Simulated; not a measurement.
# How silver reflects light

Silver (Ag) in the cubic space group Fm3̄m; a = 4.055 Å. The run used PBEsol, from independent transitions between the bands, on a mesh of 18 × 18 × 18 k-points with the bands interpolated in between. The carriers enter as a Drude term with a damping of 0.05 eV, which is set by hand.

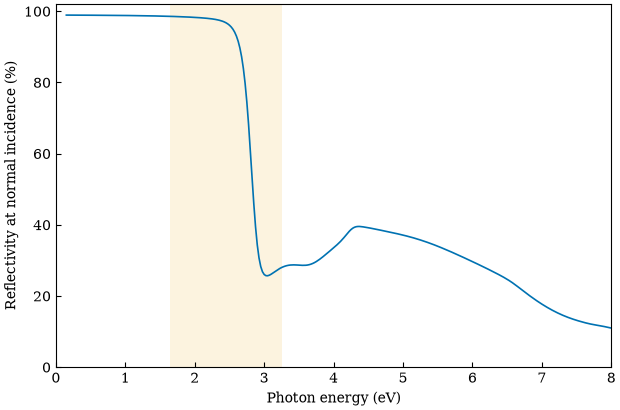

At 0.5 eV the metal reflects 99 % of the light. Within the visible range (shaded) the value runs between 26 and 99 %. Reflectivity falls under one half at 2.9 eV. The carriers alone would have a plasma energy of 9.2 eV; transitions between bands shape the curve as well. The steepest fall, near 2.8 eV, comes with transitions from the filled d bands. PBEsol puts these too close to the Fermi level, so a measured curve falls at a higher energy.

Local fields are left out.

Unless a measurement is named, the values are calculated.

Measured cost: 7.5 s on 4 threads of Arm Neoverse V1, shared host (SCF, optical response and bands, PBEsol, Ag, 1 atom, k-mesh 12×12×12, cutoff 420 eV, dense mesh 18×18×18).
